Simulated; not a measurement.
# Ac2O3: band edges against volume, part 2 of 4

Aim: follow the gap, extrema and masses of Ac2O3 with volume.

DFT PBEsol, scalar-relativistic, plane waves, PAW.

So far: Set-up; The cell as tabulated.

The database entry behind the starting cell is an old determination (1949), so it need not match the best structure at ambient conditions.

### 3. Curvature at the band edges

The curvature is taken from levels at small steps around each extremum, in 13 directions and at two step lengths.

File input.yaml:

```yaml
crystal:
  lattice:
    - [4.0800002036, 0.0, 0.0]
    - [-2.0400001018, 3.5333838237, 0.0]
    - [0.0, 0.0, 6.3]
  atoms:
    - { symbol: Ac, position: [0.3333333333, 0.6666666667, 0.2459560905] }
    - { symbol: Ac, position: [0.6666666667, 0.3333333333, 0.7540439095] }
    - { symbol: O, position: [0.0, 0.0, 0.0] }
    - { symbol: O, position: [0.3333333333, 0.6666666667, 0.6436315944] }
    - { symbol: O, position: [0.6666666667, 0.3333333333, 0.3563684056] }
kpoints:
  mp_grid: { grid: [6, 6, 4] }
hamiltonian:
  xc: pbesol
scf:
  occupations: { method: gaussian, width: 0.01 }
  n_extra_bands: 11
output:
  eigenvalues: true
  eigenstates:
    kpoints:
      - [0.0, 0.0, 0.0]
      - [0.005194818, -0.002597409, 0.0]
      - [0.0, 0.004498844, 0.0]
      - [0.0, 0.0, 0.008021409]
      - [0.003673291, 0.001344518, 0.0]
      - [0.003673291, -0.005017808, 0.0]
      - [0.003673291, -0.001836645, 0.005671993]
      - [0.003673291, -0.001836645, -0.005671993]
      [... 257 more points cut here ...]
checkpoint:
  read: start.run
  write: ck
  compress: false
  write_wavefunctions: false
  write_every: 100000
```

Started as:

```sh
$ dft run input.yaml --threads 4 --pin off --max-ram 9216MiB --backend cpu --events-out ev --progress --plain --runs-dir out
```

Numbers of over 12 decimals in the logs are rounded to 6 here.

The log of the run:

```text
Warning: checkpoint.read: basis.xc_grid differs: saved 2, current 1 (points along each axis for each point of the dense box; where the key is left out runs that use forces, runs that use the stress, dielectric runs by a finite field, finite-displacement phonons, runs of phonons.displacement_patterns under a GGA or a meta-GGA, phonons by method: dfpt, dielectric runs by the response, runs on support functions, runs on [...]
[...]
Crystal: 5 atoms, lattice volume = 90.822 Å³
Basis set: ecut = 590 eV, 2917 PW (Γ)
Bands: 41, of which v1, the nominal top of the filled ones, is band 30 counted from 1 (29 counted from 0)
Symmetry: 12 space group operations
[...]
k-points: 24 of 144
[...]
SCF iter   1: F=—  HF=-33408.458828 eV  |F-HF|=—  |Δ(HF+E_count)|=         —  Δρ=8.95e-7  dr2=8.53e-10  ethr=3.80e-8  ⟨swp⟩=6.4  Hψ=9186  notcnv=0
eigensolver tolerance schedule: the retry pair's looser diagonalisation over-reported the residual by 26695.52 of it (diagonalisation noise at 0.49 of the residual, at the tolerance the schedule requests for it); recorded, not acted on — ethr = c·dr2/N_el stays at c = 1.0e-1
[...]
SCF iter   2: F=-33408.458828 eV  HF=-33408.458828 eV  |F-HF|=2.26e-10  |Δ(HF+E_count)|=   3.44e-7  Δρ=6.24e-7  dr2=4.30e-10  ethr=1.42e-12  ⟨swp⟩=10.8  Hψ=4944  notcnv=0
SCF 1 converged in 2 iterations: F = -33408.458828 eV  dr2 = 4.30e-10
[...]
NSCF: frozen V_eff on 265 k-points
SCF converged after 2 iterations
Free energy (F): -33408.458828 eV
[...]
Internal energy: -33408.458828 eV  (E = F + TS)
E sigma→0 (E₀):  -33408.458828 eV
Fermi energy:    13.533844 eV
[...]
--- Band table (eV; the first three rows and the last of 24) ---
  k-point 0: bands = [... 26 lower, 9.9313, 11.3255, 11.3255, 11.5506, 15.2585, 16.8404, 16.8404, 17.1398, ... 7 higher]
  k-point 1: bands = [... 26 lower, 10.3347, 11.1699, 11.3904, 11.3904, 15.8588, 17.0055, 17.0055, 17.3248, ... 7 higher]
  k-point 2: bands = [... 26 lower, 10.4784, 10.7959, 11.4612, 11.4612, 16.7088, 17.2030, 17.2030, 17.3645, ... 7 higher]
  k-point 23: bands = [... 26 lower, 11.4628, 11.5577, 11.5577, 11.6004, 16.1549, 17.1997, 17.6903, 17.6903, ... 7 higher]
```

Elapsed: 22 s, on 4 threads of Arm Neoverse V1, shared host; peak memory 1.1 GiB; 87 s of CPU time.

This step gave:

```yaml
gap: 3.425 eV
least_direct_gap_at_the_extrema: 3.708 eV
```

Principal masses from central differences at 0.008 and 0.03 1/Å; none where several bands meet, where no mass tensor could be fitted or where the gap at the point is too small for a parabola. Band extrema:

```
      band             point      k1      k2    k3  valleys in the zone  degeneracy  E - E_VBM (eV)  direct gap there (eV)  m1 (m_e)  m2 (m_e)  m3 (m_e)  DOS mass of one valley (m_e)  conductivity mass (m_e)  non-parabolicity (1/eV)
conduction                 Γ       0       0     0                    1           1           3.425                  3.708     0.293     0.293     0.325                         0.303                    0.303                        -
conduction                 M       0    -0.5     0                    3           1           3.761                  4.076     0.485      1.75      1.84                          1.16                    0.945                        -
conduction                 K  0.3333  0.3333     0                    2           1           3.807                  3.838      1.11      1.41      1.41                           1.3                     1.29                        -
   valence  (0.26,0.26,-0.5)  0.2555  0.2555  -0.5                    6           1               0                   4.54       0.9      1.19      3.96                          1.62                     1.36                        -
   valence                 L       0    -0.5  -0.5                    3           1         -0.0246                  4.786      1.04      1.85      5.02                          2.13                     1.76                        -
```

Cartesian directions of the cell. Directional masses, by row:

```
      band             point  branch from the edge  offset from the edge (eV)  m along 100 (m_e)  m along 010 (m_e)  m along 001 (m_e)  m along 110 (m_e)  m along 101 (m_e)  m along 011 (m_e)  m along 111 (m_e)
conduction                 Γ                     1                          0              0.293              0.293              0.325              0.293              0.308              0.308              0.303
conduction                 M                     1                          0               1.75               1.15              0.578               1.38               0.87               1.48               1.56
conduction                 K                     1                          0               1.41               1.41               1.11               1.41               1.24               1.24               1.29
   valence  (0.26,0.26,-0.5)                     1                          0               1.88               1.09               1.33              0.944               2.16               1.06                1.1
   valence                 L                     1                          0               4.96               1.77               1.06               2.64               1.75               1.51               1.98
```

The refined gap is 3.425 eV, 25 meV under the value on the ground-state mesh, which misses an extremum. Spin–orbit coupling is left out, and with these heavy atoms it can move the edges and change the masses.

### 4. Another volume, V/V0 1.05

The geometry is relaxed under the constraints or the target pressure that the input names.

The next volume of the series.

The cell differs from the one that the last finished run ended in (a 4.080 → 4.147 Å, b 4.080 → 4.147 Å, c 6.300 → 6.403 Å).

File input.yaml:

```yaml
crystal:
  lattice:
    - [4.1468973427, 0.0, 0.0]
    - [-2.0734486713, 3.5913184457, 0.0]
    - [0.0, 0.0, 6.4032970479]
  atoms:
    - { symbol: Ac, position: [0.3333333333, 0.6666666667, 0.2459560905] }
    - { symbol: Ac, position: [0.6666666667, 0.3333333333, 0.7540439095] }
    - { symbol: O, position: [0.0, 0.0, 0.0] }
    - { symbol: O, position: [0.3333333333, 0.6666666667, 0.6436315944] }
    - { symbol: O, position: [0.6666666667, 0.3333333333, 0.3563684056] }
kpoints:
  mp_grid: { grid: [6, 6, 4] }
hamiltonian:
  xc: pbesol
scf:
  occupations: { method: gaussian, width: 0.02 }
output:
  forces: true
  stress: true
  eigenvalues: true
relax:
  adjacent_minimum: "off"
  f_tol: 0.001
  max_steps: 60
  cell: { stress_tol: 0.02, fix: [volume] }
```

The log of the run:

```text
[...]
Crystal: 5 atoms, lattice volume = 95.363 Å³
Basis set: ecut = 590 eV, 3103 PW (Γ), exchange–correlation on 80×80×120 points (8 copies of the dense FFT grid, shifted against one another)
Bands: 36, of which v1, the nominal top of the filled ones, is band 30 counted from 1 (29 counted from 0)
Symmetry: 12 space group operations
[...]
k-points: 24 of 144
[...]
cell:  # Å, volume = 95.3632 Å³
    - [4.118081, -2.8666726371023004e-11, 0]
    - [-2.059041, 3.566363, 0]
    - [0, 0, 6.493224]
  atoms:
    - { symbol: Ac, position: [0.333333, 0.666667, 0.250091] }
    - { symbol: Ac, position: [0.666667, 0.333333, 0.749909] }
    - { symbol: O, position: [0, 0, 0] }
    - { symbol: O, position: [0.333333, 0.666667, 0.641233] }
    - { symbol: O, position: [0.666667, 0.333333, 0.358767] }
[key lines of the parts left out:]
SCF converged after 7 iterations
Free energy (F): -33408.340916 eV
Fermi energy:    12.663112 eV
P = ⅓ Tr σ = -6.2018 GPa (-62.018 kbar)
```

It took 19 s on 4 threads; peak memory 0.68 GiB; 73 s of CPU time.

Step by step:

```
step  energy less that of the first step (eV)  largest force component (eV/Å)  pressure (GPa)  volume (Å³)
   1                                   0.0000                          0.3719           -7.15        95.36
   2                                   0.2272                          2.1868           -2.53        95.36
   3                                  -0.0140                          0.0360           -6.37        95.36
   4                                  -0.0146                          0.0225           -6.20        95.36
   5                                  -0.0147                          0.0114           -6.20        95.36
   6                                  -0.0147                          0.0005           -6.20        95.36
  7*                                  -0.0147                          0.0005           -6.20        95.36
```

Relaxation steps marked * repeat the geometry before them on a plane-wave basis chosen anew for their cell, so energy and pressure can jump there. Relaxation step 2 was tried and not accepted.

Forces are held to the 12 operations that the run works with; a distortion that breaks them can't arise in this run.

```
conventional cell, symmetrised  before  after  change
                         a (Å)   4.147  4.118  -0.7 %
                         b (Å)   4.147  4.118  -0.7 %
                         c (Å)   6.403  6.493  +1.4 %
              volume (Å³/atom)   19.07  19.07  +0.0 %
```

The atoms that moved most (Å, as changes of fractional coordinates times the final cell):

```
atom     dx     dy      dz  length
 Ac2  0.000  0.000  -0.027   0.027
 Ac1  0.000  0.000   0.027   0.027
  O4  0.000  0.000  -0.016   0.016
  O5  0.000  0.000   0.016   0.016
```

The relaxed structure:

```xyz
5
Lattice="4.1181 0.0000 0.0000 -2.0590 3.5664 0.0000 0.0000 0.0000 6.4932" Properties=species:S:1:pos:R:3 pbc="T T T"
Ac    0.0000    2.3776    1.6239
Ac    2.0590    1.1888    4.8693
O     0.0000    0.0000    0.0000
O     0.0000    2.3776    4.1637
O     2.0590    1.1888    2.3296
```

The relaxation ends with a largest force component of 5.0e-4 eV/Å.

### 5. Bands over the whole zone, V/V0 1.05

A mesh of 12×12×6 points at fixed density shows where the extrema lie and feeds the interpolation.

File input.yaml:

```yaml
crystal:
  lattice:
    - [4.1180814405, 0.0, 0.0]
    - [-2.0590407202, 3.5663631423, 0.0]
    - [0.0, 0.0, 6.4932235606]
  atoms:
    - { symbol: Ac, position: [0.3333333333, 0.6666666667, 0.2500914452] }
    - { symbol: Ac, position: [0.6666666667, 0.3333333333, 0.7499085548] }
    - { symbol: O, position: [0.0, 0.0, 0.0] }
    - { symbol: O, position: [0.3333333333, 0.6666666667, 0.6412332088] }
    - { symbol: O, position: [0.6666666667, 0.3333333333, 0.3587667912] }
kpoints:
  mp_grid: { grid: [6, 6, 4] }
  band_path:
    path:
      - [[0.0, 0.0, 0.0], [0.5, 0.0, 0.0], [0.33333333, 0.33333333, 0.0], [0.0, 0.0, 0.0], [0.0, 0.0, 0.5], [0.5, 0.0, 0.5], [0.33333333, 0.33333333, 0.5], [0.0, 0.0, 0.5]]
      - [[0.5, 0.0, 0.5], [0.5, 0.0, 0.0]]
      - [[0.33333333, 0.33333333, 0.5], [0.33333333, 0.33333333, 0.0]]
    npoints: 8
hamiltonian:
  xc: pbesol
scf:
  occupations: { method: gaussian, width: 0.01 }
  n_extra_bands: 11
output:
  eigenvalues: true
  boltztrap: { nscf_kmesh: [12, 12, 6] }
checkpoint:
  read: start.run
  write: ck
  compress: false
  write_wavefunctions: false
  write_every: 100000
```

The log of the run:

```text
[...]
Crystal: 5 atoms, lattice volume = 95.363 Å³
Basis set: ecut = 590 eV, 3091 PW (Γ)
Bands: 41, of which v1, the nominal top of the filled ones, is band 30 counted from 1 (29 counted from 0)
Symmetry: 12 space group operations
[...]
k-points: 24 of 144
[...]
SCF iter   2: F=-33408.340926 eV  HF=-33408.340926 eV  |F-HF|=1.46e-11  |Δ(HF+E_count)|=   1.71e-6  Δρ=3.21e-7  dr2=6.84e-11  ethr=1.00e-12  ⟨swp⟩=11.4  Hψ=4949  notcnv=0
SCF 1 converged in 2 iterations: F = -33408.340926 eV  dr2 = 6.84e-11
[...]
SCF converged after 2 iterations
Free energy (F): -33408.340926 eV
[...]
Internal energy: -33408.340926 eV  (E = F + TS)
E sigma→0 (E₀):  -33408.340926 eV
Fermi energy:    12.663091 eV
[...]
--- Band table (eV; the first three rows and the last of 24) ---
  k-point 0: bands = [... 26 lower, 9.3034, 10.6771, 10.6771, 10.8718, 14.2721, 16.1416, 16.1931, 16.1931, ... 7 higher]
  k-point 1: bands = [... 26 lower, 9.6258, 10.5139, 10.7265, 10.7265, 14.8654, 16.2944, 16.3510, 16.3510, ... 7 higher]
  k-point 2: bands = [... 26 lower, 9.8016, 10.1498, 10.7797, 10.7797, 15.7562, 16.2761, 16.5453, 16.5453, ... 7 higher]
  k-point 23: bands = [... 26 lower, 10.7217, 10.8319, 10.8319, 10.8364, 15.3120, 16.4184, 16.8154, 16.8154, ... 7 higher]
```

The job ended after 13 s (4 threads; peak memory 0.72 GiB; 50 s of CPU time).

The electronic bands at the labelled points (eV, zero at the Fermi level of the run; v1 is the highest filled band, c1 the lowest empty one):

```
    point     v4     v3     v2     v1    c1    c2    c3    c4
        Γ  -3.36  -1.99  -1.99  -1.79  1.61  3.48  3.53  3.53
        M  -2.23  -2.15  -1.91  -1.88  2.17  3.84  3.96  4.64
        K  -2.32  -2.32  -2.32  -1.64  2.21  3.53  3.53  5.00
        Γ  -3.36  -1.99  -1.99  -1.79  1.61  3.48  3.53  3.53
        A  -2.86  -2.51  -1.88  -1.88  3.09  3.61  3.88  3.88
        L  -2.50  -2.19  -1.90  -1.61  3.08  3.12  4.80  5.01
        H  -1.94  -1.83  -1.83  -1.83  2.65  3.75  4.15  4.15
        A  -2.86  -2.51  -1.88  -1.88  3.09  3.61  3.88  3.88
jump to L  -2.50  -2.19  -1.90  -1.61  3.08  3.12  4.80  5.01
        M  -2.23  -2.15  -1.91  -1.88  2.17  3.84  3.96  4.64
jump to H  -1.94  -1.83  -1.83  -1.83  2.65  3.75  4.15  4.15
        K  -2.32  -2.32  -2.32  -1.64  2.21  3.53  3.53  5.00
```

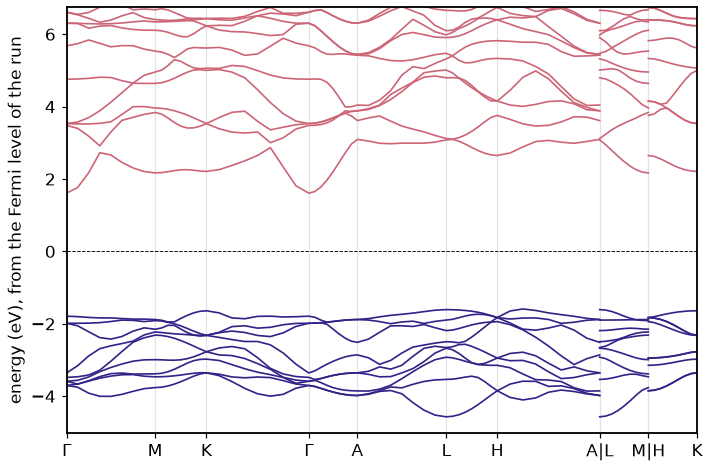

Electronic bands along the path; lines of filled and empty bands in two colours.

On this path the gap is indirect, 3.20 eV, with the valence top between H and A and the conduction bottom at Γ. The least direct gap is 3.40 eV.

### 6. Curvature at the band edges, V/V0 1.05

input.yaml, the sections that differ from step 5:

```yaml
kpoints:
  mp_grid: { grid: [6, 6, 4] }
output:
  eigenvalues: true
  eigenstates:
    kpoints:
      - [0.0, 0.0, 0.0]
      - [0.005243304, -0.002621652, 0.0]
      - [0.0, 0.004540835, 0.0]
      - [0.0, 0.0, 0.008267429]
      - [0.003707576, 0.001357067, 0.0]
      - [0.003707576, -0.005064643, 0.0]
      - [0.003707576, -0.001853788, 0.005845955]
      - [0.003707576, -0.001853788, -0.005845955]
      [... 257 more points cut here ...]
# crystal, hamiltonian, scf, checkpoint: as in step 5
```

The log of the run:

```text
[...]
Crystal: 5 atoms, lattice volume = 95.363 Å³
Basis set: ecut = 590 eV, 3091 PW (Γ)
Bands: 41, of which v1, the nominal top of the filled ones, is band 30 counted from 1 (29 counted from 0)
Symmetry: 12 space group operations
[...]
k-points: 24 of 144
[...]
--- Band table (eV; the first three rows and the last of 24) ---
  k-point 0: bands = [... 26 lower, 9.3034, 10.6771, 10.6771, 10.8718, 14.2721, 16.1416, 16.1931, 16.1931, ... 7 higher]
  k-point 1: bands = [... 26 lower, 9.6258, 10.5139, 10.7265, 10.7265, 14.8654, 16.2944, 16.3510, 16.3510, ... 7 higher]
  k-point 2: bands = [... 26 lower, 9.8016, 10.1498, 10.7797, 10.7797, 15.7562, 16.2761, 16.5453, 16.5453, ... 7 higher]
  k-point 23: bands = [... 26 lower, 10.7217, 10.8319, 10.8319, 10.8364, 15.3120, 16.4184, 16.8154, 16.8154, ... 7 higher]
[key lines of the parts left out:]
SCF converged after 2 iterations
Free energy (F): -33408.340926 eV
Fermi energy:    12.663091 eV
```

It took 24 s on 4 threads; peak memory 1.2 GiB.

At V/V0 = 1.05 the gap is 3.20 eV, from k = (0.25, 0.25, -0.5) to Γ, against 3.42 eV (k = (0.26, 0.26, -0.5) to Γ) at 1.

### 7. Another volume, V/V0 1.025

The next volume of the series.

The cell differs from the one that the last finished run ended in (c 6.493 → 6.352 Å; other edges change by under 0.2 %).

File input.yaml:

```yaml
crystal:
  lattice:
    - [4.1137207427, 0.0, 0.0]
    - [-2.0568603713, 3.5625866672, 0.0]
    - [0.0, 0.0, 6.3520684769]
  atoms:
    - { symbol: Ac, position: [0.3333333333, 0.6666666667, 0.2459560905] }
    - { symbol: Ac, position: [0.6666666667, 0.3333333333, 0.7540439095] }
    - { symbol: O, position: [0.0, 0.0, 0.0] }
    - { symbol: O, position: [0.3333333333, 0.6666666667, 0.6436315944] }
    - { symbol: O, position: [0.6666666667, 0.3333333333, 0.3563684056] }
kpoints:
  mp_grid: { grid: [6, 6, 4] }
hamiltonian:
  xc: pbesol
scf:
  occupations: { method: gaussian, width: 0.02 }
output:
  forces: true
  stress: true
  eigenvalues: true
relax:
  adjacent_minimum: "off"
  f_tol: 0.001
  max_steps: 60
  cell: { stress_tol: 0.02, fix: [volume] }
```

The log of the run:

```text
[...]
Crystal: 5 atoms, lattice volume = 93.093 Å³
Basis set: ecut = 590 eV, 2995 PW (Γ), exchange–correlation on 80×80×120 points (8 copies of the dense FFT grid, shifted against one another)
Bands: 36, of which v1, the nominal top of the filled ones, is band 30 counted from 1 (29 counted from 0)
Symmetry: 12 space group operations
[...]
k-points: 24 of 144
[...]
cell:  # Å, volume = 93.0927 Å³
    - [4.097739, -2.875537776844066e-11, 0]
    - [-2.048869, 3.548746, 0]
    - [0, 0, 6.401713]
  atoms:
    - { symbol: Ac, position: [0.333333, 0.666667, 0.248110] }
    - { symbol: Ac, position: [0.666667, 0.333333, 0.751890] }
    - { symbol: O, position: [0, 0, 0] }
    - { symbol: O, position: [0.333333, 0.666667, 0.642306] }
    - { symbol: O, position: [0.666667, 0.333333, 0.357694] }
[key lines of the parts left out:]
SCF converged after 7 iterations
Free energy (F): -33408.414925 eV
Fermi energy:    13.086657 eV
P = ⅓ Tr σ = -4.2026 GPa (-42.026 kbar)
```

The job ended after 19 s (4 threads; peak memory 0.66 GiB).

The steps of the relaxation:

```
step  energy less that of the first step (eV)  largest force component (eV/Å)  pressure (GPa)  volume (Å³)
   1                                   0.0000                          0.1951           -4.74        93.09
   2                                   0.0507                          1.0447           -2.51        93.09
   3                                  -0.0040                          0.0107           -4.27        93.09
   4                                  -0.0041                          0.0136           -4.21        93.09
   5                                  -0.0041                          0.0036           -4.20        93.09
   6                                  -0.0041                          0.0001           -4.20        93.09
  7*                                  -0.0041                          0.0001           -4.20        93.09
```

Relaxation steps marked * repeat the geometry before them on a plane-wave basis chosen anew for their cell, so energy and pressure can jump there. Relaxation step 2 was tried and not accepted.

Forces are held to the 12 operations that the run works with; a distortion that breaks them can't arise in this run.

```
conventional cell, symmetrised  before  after  change
                         a (Å)   4.114  4.098  -0.4 %
                         b (Å)   4.114  4.098  -0.4 %
                         c (Å)   6.352  6.402  +0.8 %
              volume (Å³/atom)   18.62  18.62  -0.0 %
```

The atoms that moved most (Å, as changes of fractional coordinates times the final cell):

```
atom     dx     dy      dz  length
 Ac1  0.000  0.000   0.014   0.014
 Ac2  0.000  0.000  -0.014   0.014
  O5  0.000  0.000   0.008   0.008
  O4  0.000  0.000  -0.008   0.008
```

Final coordinates:

```cif
data_structure
_symmetry_space_group_name_H-M 'P 1'
_symmetry_Int_Tables_number 1
_cell_length_a 4.0977
_cell_length_b 4.0977
_cell_length_c 6.4017
_cell_angle_alpha 90.000
_cell_angle_beta 90.000
_cell_angle_gamma 120.000
_cell_volume 93.09
loop_
_atom_site_label
_atom_site_type_symbol
_atom_site_fract_x
_atom_site_fract_y
_atom_site_fract_z
_atom_site_occupancy
Ac1 Ac 0.33333 0.66667 0.24811 1
Ac2 Ac 0.66667 0.33333 0.75189 1
O3 O 0.00000 0.00000 0.00000 1
O4 O 0.33333 0.66667 0.64231 1
O5 O 0.66667 0.33333 0.35769 1
```

The relaxation ends with a largest force component of 9.8e-5 eV/Å.

(Part 2 of 4 ends here.)

[Launcher and loader lines and one remark on files are left out of these logs.]

[Logs are printed without paths, hosts, clocks, repeated set-up lines and the standing remarks that a program may print on its own settings, such as how far it seeks lower states.]

[Hosts, paths, dates, database ids (printed as entryN), source tags and the programs' standing remarks are cut or masked in the printed files.]
